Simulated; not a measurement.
**Molecular dynamics, with input and output: C₂H₈OSi₂ (part 1 of 2)**

System: C₂H₈OSi₂, SMILES [SiH3][SiH]1COC1.
Method: RKS BLYP/6-31G*.

The geometry comes from this level: PBE0-D4/def2-TZVP. Figures and captions count atoms from 1; the log counts them from 0 in places.

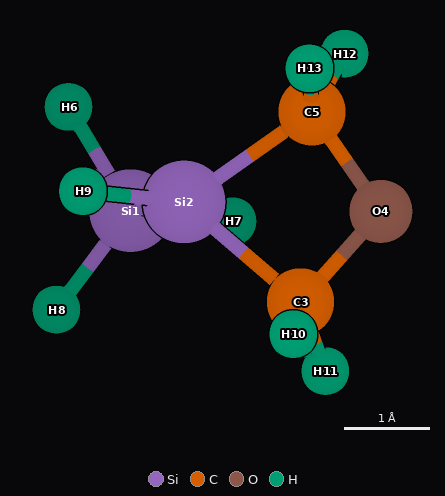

Fig. 1: The starting structure (ball-and-stick view, seen at a tilt; atoms are numbered from 1 in the order of the input). Bond lengths as drawn: C–H 1.09 to 1.10 Å, C–O 1.44 Å, C–Si 1.90 Å, H–Si 1.49 Å and Si–Si 2.34 Å.

**The input**
```yaml
crystal:
  periodic: [false, false, false]
  atoms:
    - {symbol: Si, position_ang: [-2.061241, 0.562455, -0.380695]}
    - {symbol: Si, position_ang: [-0.103786, -0.097266, 0.716267]}
    - {symbol: C, position_ang: [0.965439, -1.388291, -0.179881]}
    - {symbol: O, position_ang: [1.847983, -0.344334, -0.633528]}
    - {symbol: C, position_ang: [1.493527, 0.786028, 0.185727]}
    - {symbol: H, position_ang: [-2.562565, 1.850371, 0.172310]}
    - {symbol: H, position_ang: [-1.783725, 0.740404, -1.831243]}
    - {symbol: H, position_ang: [-3.123962, -0.467355, -0.219458]}
    - {symbol: H, position_ang: [-0.359826, -0.280442, 2.174947]}
    - {symbol: H, position_ang: [1.488975, -2.095885, 0.474846]}
    - {symbol: H, position_ang: [0.555229, -1.937183, -1.030474]}
    - {symbol: H, position_ang: [1.436934, 1.693174, -0.420037]}
    - {symbol: H, position_ang: [2.227217, 0.943627, 0.985919]}
basis:
  gaussian: {orbitals: "6-31G*"}
hamiltonian: {xc: {name: BLYP}}
md: {timestep: 2 fs, n_steps: 30, ensemble: nvt_langevin, temperature: 500, initial_velocities: maxwell_boltzmann, friction: 0.01, seed: 240}
```

Run on 4 threads of Arm Neoverse V1, 23 GiB of memory available, shared host.

Launched with:
```bash
dft run in.yaml --threads 4 --pin off --events-out ev --progress --plain --max-ram 10444MiB
```

**Log**
```
Functional definition: BLYP
  name "BLYP"
  cite "Becke, Phys. Rev. A 38, 3098 (1988) doi:10.1103/PhysRevA.38.3098"
  cite "Lee, Yang & Parr, Phys. Rev. B 37, 785 (1988) doi:10.1103/PhysRevB.37.785"
  parameter beta = 0.0042
  parameter a = 0.04918
  parameter b = 0.132
  parameter c = 0.2533
  parameter d = 0.349
  exchange = b88_x(beta = beta)
  correlation = lyp_c(a = a, b = b, c = c, d = d)
1233 factors; their error is unknown
mean field evaluation 1: about -19994.0917 eV, gradient 5.6e1 eV
mean field evaluation 2: about -19930.8445 eV, gradient 1.6e2 eV
mean field evaluation 4: about -20001.5678 eV, gradient 1.6e1 eV
mean field evaluation 8: about -20002.0443 eV, gradient 1.5e-1 eV
mean field evaluation 16: about -20001.9324 eV, gradient 9.0e-5 eV
mean field -20001.93243219 eV, -735.0574590864 hartree, gradient 7.7e-5 eV, S^2 0.000000; 0 other end points of the search recorded, 0 dependent functions left out
the calculation of the forces begins
reference -20001.93278354 eV, -735.0574719981 hartree; 28, 28 occupied and 71, 71 virtual orbitals, 1233 factors
md step     0: t =     0.00 fs  T =   461.5 K  F+E_penalty+E_count = -20001.93243219 eV  E_kin = 0.775560 eV  (28 SCF iters)
these checks for a lower state are left out or cut short: starts, cluster_reference, orbital_swaps, neighbouring_geometries, increment
1233 factors; their error is unknown
mean field -20001.52602435 eV, -735.0425238737 hartree, gradient 1.7e-5 eV, S^2 0.000000; 0 other end points of the search recorded, 0 dependent functions left out
the calculation of the forces begins
reference -20001.52637675 eV, -735.0425368240 hartree; 28, 28 occupied and 71, 71 virtual orbitals, 1233 factors
md step     1: t =     2.00 fs  T =   291.4 K  F+E_penalty+E_count = -20001.52602435 eV  E_kin = 0.489687 eV  (30 SCF iters)
[... from here on the SCF iterations and repeated set-up lines of each step are left out, up to the last step ...]
md step     2: t =     4.00 fs  T =   323.2 K  F+E_penalty+E_count = -20001.70891049 eV  E_kin = 0.543119 eV  (31 SCF iters)
md step     3: t =     6.00 fs  T =   257.8 K  F+E_penalty+E_count = -20001.57483880 eV  E_kin = 0.433217 eV  (30 SCF iters)
md step     4: t =     8.00 fs  T =   216.1 K  F+E_penalty+E_count = -20001.45991114 eV  E_kin = 0.363194 eV  (31 SCF iters)
md step     5: t =    10.00 fs  T =   331.7 K  F+E_penalty+E_count = -20001.68039671 eV  E_kin = 0.557438 eV  (31 SCF iters)
md step     6: t =    12.00 fs  T =   168.6 K  F+E_penalty+E_count = -20001.33378136 eV  E_kin = 0.283376 eV  (31 SCF iters)
md step     7: t =    14.00 fs  T =   239.5 K  F+E_penalty+E_count = -20001.55102495 eV  E_kin = 0.402388 eV  (31 SCF iters)
md step     8: t =    16.00 fs  T =   242.6 K  F+E_penalty+E_count = -20001.55836648 eV  E_kin = 0.407711 eV  (31 SCF iters)
md step     9: t =    18.00 fs  T =   119.3 K  F+E_penalty+E_count = -20001.34652698 eV  E_kin = 0.200399 eV  (31 SCF iters)
md step    10: t =    20.00 fs  T =   275.6 K  F+E_penalty+E_count = -20001.59833781 eV  E_kin = 0.463180 eV  (31 SCF iters)
md step    11: t =    22.00 fs  T =   323.4 K  F+E_penalty+E_count = -20001.59518089 eV  E_kin = 0.543511 eV  (30 SCF iters)
md step    12: t =    24.00 fs  T =   311.5 K  F+E_penalty+E_count = -20001.58110192 eV  E_kin = 0.523466 eV  (31 SCF iters)
md step    13: t =    26.00 fs  T =   334.0 K  F+E_penalty+E_count = -20001.58453460 eV  E_kin = 0.561256 eV  (31 SCF iters)
md step    14: t =    28.00 fs  T =   281.1 K  F+E_penalty+E_count = -20001.45848248 eV  E_kin = 0.472293 eV  (31 SCF iters)
md step    15: t =    30.00 fs  T =   386.9 K  F+E_penalty+E_count = -20001.57207386 eV  E_kin = 0.650188 eV  (31 SCF iters)
md step    16: t =    32.00 fs  T =   381.4 K  F+E_penalty+E_count = -20001.62512574 eV  E_kin = 0.640916 eV  (29 SCF iters)
md step    17: t =    34.00 fs  T =   270.9 K  F+E_penalty+E_count = -20001.42111653 eV  E_kin = 0.455248 eV  (30 SCF iters)
md step    18: t =    36.00 fs  T =   331.3 K  F+E_penalty+E_count = -20001.63154305 eV  E_kin = 0.556696 eV  (31 SCF iters)
md step    19: t =    38.00 fs  T =   314.8 K  F+E_penalty+E_count = -20001.63394269 eV  E_kin = 0.528958 eV  (30 SCF iters)
md step    20: t =    40.00 fs  T =   328.9 K  F+E_penalty+E_count = -20001.69127371 eV  E_kin = 0.552607 eV  (31 SCF iters)
md step    21: t =    42.00 fs  T =   252.1 K  F+E_penalty+E_count = -20001.57032359 eV  E_kin = 0.423705 eV  (31 SCF iters)
md step    22: t =    44.00 fs  T =   283.9 K  F+E_penalty+E_count = -20001.59596130 eV  E_kin = 0.477112 eV  (31 SCF iters)
md step    23: t =    46.00 fs  T =   320.0 K  F+E_penalty+E_count = -20001.65919995 eV  E_kin = 0.537797 eV  (31 SCF iters)
md step    24: t =    48.00 fs  T =   239.3 K  F+E_penalty+E_count = -20001.40438167 eV  E_kin = 0.402135 eV  (31 SCF iters)
md step    25: t =    50.00 fs  T =   276.7 K  F+E_penalty+E_count = -20001.47760144 eV  E_kin = 0.464918 eV  (31 SCF iters)
md step    26: t =    52.00 fs  T =   303.3 K  F+E_penalty+E_count = -20001.40415268 eV  E_kin = 0.509631 eV  (31 SCF iters)
md step    27: t =    54.00 fs  T =   269.8 K  F+E_penalty+E_count = -20001.27485473 eV  E_kin = 0.453333 eV  (31 SCF iters)
md step    28: t =    56.00 fs  T =   357.0 K  F+E_penalty+E_count = -20001.46110707 eV  E_kin = 0.599904 eV  (31 SCF iters)
md step    29: t =    58.00 fs  T =   281.7 K  F+E_penalty+E_count = -20001.22527584 eV  E_kin = 0.473319 eV  (31 SCF iters)
these checks for a lower state are left out or cut short: starts, cluster_reference, orbital_swaps, neighbouring_geometries, increment
1233 factors; their error is unknown
mean field -20001.26955293 eV, -735.0330987226 hartree, gradient 1.4e-5 eV, S^2 0.000000; 0 other end points of the search recorded, 0 dependent functions left out
the calculation of the forces begins
reference -20001.26991120 eV, -735.0331118888 hartree; 28, 28 occupied and 71, 71 virtual orbitals, 1233 factors
1233 factors; their error is unknown
mean field evaluation 256: about -20000.9589 eV, gradient 1.3e1 eV
mean field -20001.26955293 eV, -735.0330987226 hartree, gradient 1.5e-5 eV, S^2 0.000000; 1 other end points of the search recorded, 0 dependent functions left out
the calculation of the forces begins
reference -20001.26991120 eV, -735.0331118888 hartree; 28, 28 occupied and 71, 71 virtual orbitals, 1233 factors
md step    30: t =    60.00 fs  T =   327.1 K  F+E_penalty+E_count = -20001.26955293 eV  E_kin = 0.549633 eV  (31 SCF iters)
```

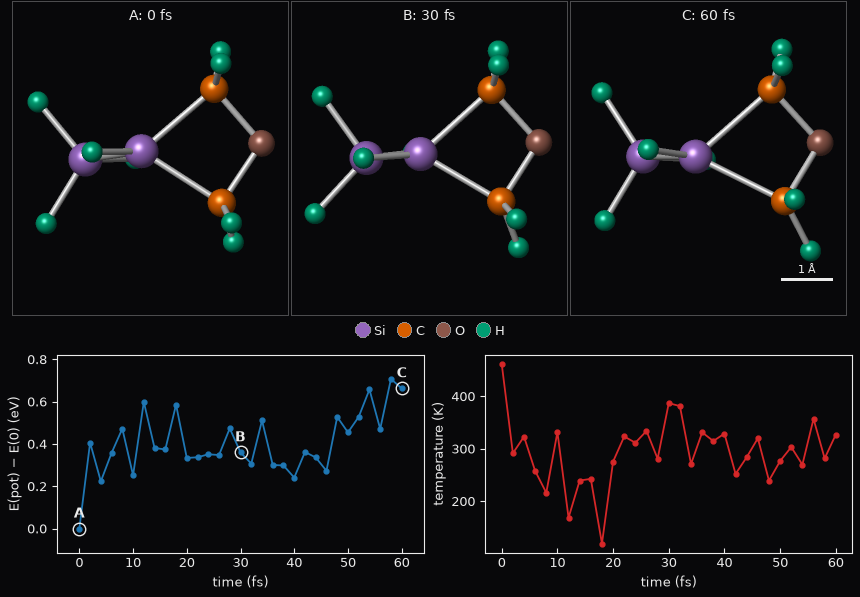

Fig. 2: Frames of the molecular dynamics (ball-and-stick, seen at a tilt) above the curves, on which the letters mark them. The trajectory kept here has 31 frames over 60 fs. The temperature starts at 462 K, ranges from 119 to 462 K and averages 308 K over the second half. The potential energy ends 0.663 eV above its first value. After an unweighted best fit of the last frame on the first, the root-mean-square displacement is 0.23 Å, and H11 has moved furthest (0.44 Å).

```
Total energy: -20001.26991120 eV, -735.0331118888 hartree
Atom 0 at    -2.047832     0.765512    -0.367347 Å, force     0.468693     0.072712     0.599544 eV/Å
Atom 1 at    -0.140266    -0.119790     0.773593 Å, force     1.026229     1.162464    -1.461438 eV/Å
Atom 2 at     1.220063    -1.223664    -0.189917 Å, force    -0.668534    -0.372723    -3.036740 eV/Å
Atom 3 at     1.832539    -0.007017    -0.756488 Å, force    -0.341635    -0.559756     0.291639 eV/Å
Atom 4 at     1.479774     0.961703     0.270327 Å, force     0.767027     0.925266     0.252074 eV/Å
Atom 5 at    -2.547868     2.151554     0.107346 Å, force     0.224376    -0.794323    -0.166999 eV/Å
Atom 6 at    -1.428551     0.870469    -1.698205 Å, force    -0.159721     0.187418    -0.590819 eV/Å
Atom 7 at    -3.086968    -0.295194    -0.354161 Å, force    -0.408265     0.082535    -0.105910 eV/Å
Atom 8 at    -0.348482    -0.285467     2.197803 Å, force    -0.108552    -0.397701     1.054759 eV/Å
Atom 9 at     1.900058    -1.589010     0.551416 Å, force     0.636006    -0.994882     0.815497 eV/Å
Atom 10 at     1.111927    -2.003060    -1.127067 Å, force    -0.080059     1.500216     2.372317 eV/Å
Atom 11 at     1.480523     1.968474    -0.278313 Å, force    -0.271371    -0.846314     1.000170 eV/Å
Atom 12 at     2.296853     0.998660     1.114014 Å, force    -1.084194     0.035088    -1.024094 eV/Å
Dipole moment:    -0.224612    -0.081192     0.247231 e Å
```

**Trajectory as extended XYZ (Å, eV, eV/Å), 16 of the 31 frames kept, from step=0 to step=30**
```
13
Properties=species:S:1:pos:R:3:forces:R:3 step=0 time_fs=0.0 energy=-20001.93243 temperature=461.5
Si   -2.0612    0.5625   -0.3807   -0.0130  -0.0027   0.0349
Si   -0.1038   -0.0973    0.7163   -0.5889   0.0878   0.3271
C     0.9654   -1.3883   -0.1799   -0.1897  -0.4471   0.0957
O     1.8480   -0.3443   -0.6335    0.7489  -0.0425  -0.8280
C     1.4935    0.7860    0.1857    0.0236   0.4304   0.2433
H    -2.5626    1.8504    0.1723   -0.1010   0.1730   0.0425
H    -1.7837    0.7404   -1.8312   -0.0026   0.0332  -0.1926
H    -3.1240   -0.4674   -0.2195   -0.1704  -0.1133  -0.0058
H    -0.3598   -0.2804    2.1749   -0.0348  -0.0311   0.2358
H     1.4890   -2.0959    0.4748    0.1528  -0.3293   0.2130
H     0.5552   -1.9372   -1.0305   -0.1169  -0.2415  -0.2780
H     1.4369    1.6932   -0.4200    0.0246   0.3409  -0.1801
H     2.2272    0.9436    0.9859    0.2673   0.1423   0.2923
13
Properties=species:S:1:pos:R:3:forces:R:3 step=2 time_fs=4.0 energy=-20001.70891 temperature=323.2
Si   -2.0504    0.5614   -0.3834   -0.2845   0.8558   0.2939
Si   -0.1144   -0.1134    0.6996   -0.1698  -0.2238   1.9984
C     0.9595   -1.4127   -0.1842    0.0804  -0.3542   0.0903
O     1.8520   -0.3380   -0.6507    0.0140   0.2412   0.2358
C     1.4730    0.8233    0.2238    2.1675  -0.0847   0.8345
H    -2.4680    1.8923    0.2454    0.0129  -0.4084  -0.2363
H    -1.8226    0.7880   -1.8297    0.0961   0.0402  -0.2749
H    -3.1521   -0.4131   -0.2473   -0.2907  -0.2413   0.0880
H    -0.3554   -0.3031    2.2888    0.0987   0.1578  -1.4070
H     1.4709   -2.1587    0.4675    0.0718   0.2452  -0.0653
H     0.5294   -1.9781   -1.0301    0.0895   0.1426  -0.1166
H     1.4852    1.7266   -0.3837   -0.3279   0.3434  -0.3714
H     2.3244    1.0520    1.0339   -1.5579  -0.7139  -1.0695
13
Properties=species:S:1:pos:R:3:forces:R:3 step=4 time_fs=8.0 energy=-20001.45991 temperature=216.1
Si   -2.0399    0.5663   -0.3828   -0.7683   0.4642  -0.0576
Si   -0.1254   -0.1304    0.6972    0.6629  -0.0059   1.2655
C     0.9572   -1.4291   -0.1755   -0.5500  -0.9488  -2.1906
O     1.8500   -0.3266   -0.6721   -0.3678  -0.0051   0.8682
C     1.4806    0.8641    0.2612   -1.4332  -0.4548  -3.5185
H    -2.3819    1.8737    0.3026   -0.1245  -0.1859  -0.1704
H    -1.8660    0.8467   -1.8436    0.1459  -0.0203   0.0249
H    -3.2099   -0.3823   -0.2691    0.1798   0.1023   0.0988
H    -0.3305   -0.3012    2.2364   -0.1070   0.0483  -0.8041
H     1.4701   -2.1989    0.4406    0.1711   0.3216   0.0052
H     0.4966   -2.0629   -1.1189    0.9488   1.5127   1.8795
H     1.5026    1.7921   -0.4003   -0.5281  -0.8111   0.4704
H     2.2493    1.0425    0.9298    1.7706  -0.0172   2.1288
13
Properties=species:S:1:pos:R:3:forces:R:3 step=6 time_fs=12.0 energy=-20001.33378 temperature=168.6
Si   -2.0290    0.5708   -0.3864   -0.7433   0.0046  -0.4487
Si   -0.1275   -0.1499    0.6963    1.3781   0.3873  -1.1236
C     0.9564   -1.4455   -0.1856    2.0166   3.3554   3.3566
O     1.8415   -0.3062   -0.6819   -0.4048   0.1279   0.7205
C     1.4831    0.9028    0.2586    0.6344  -2.9826   0.5824
H    -2.2966    1.8135    0.3757   -0.3064   0.3767   0.0346
H    -1.8917    0.9224   -1.8552    0.1195  -0.1059   0.3336
H    -3.2384   -0.3413   -0.2602    0.3053   0.1583   0.0315
H    -0.3384   -0.3110    2.0987   -0.4518  -0.2102   1.4825
H     1.4873   -2.1843    0.4216    0.4938   0.0257   0.4942
H     0.5783   -1.9568   -0.9442   -1.8860  -2.1999  -4.0744
H     1.4614    1.7656   -0.3548   -0.1731   1.2113  -0.7977
H     2.3179    1.0177    1.0353   -0.9823  -0.1485  -0.5917
```

Timing: the run behind this (13 atoms in its input) needed 39 s of wall time on 4 threads of Arm Neoverse V1. The machine was shared, and the program was a development build.
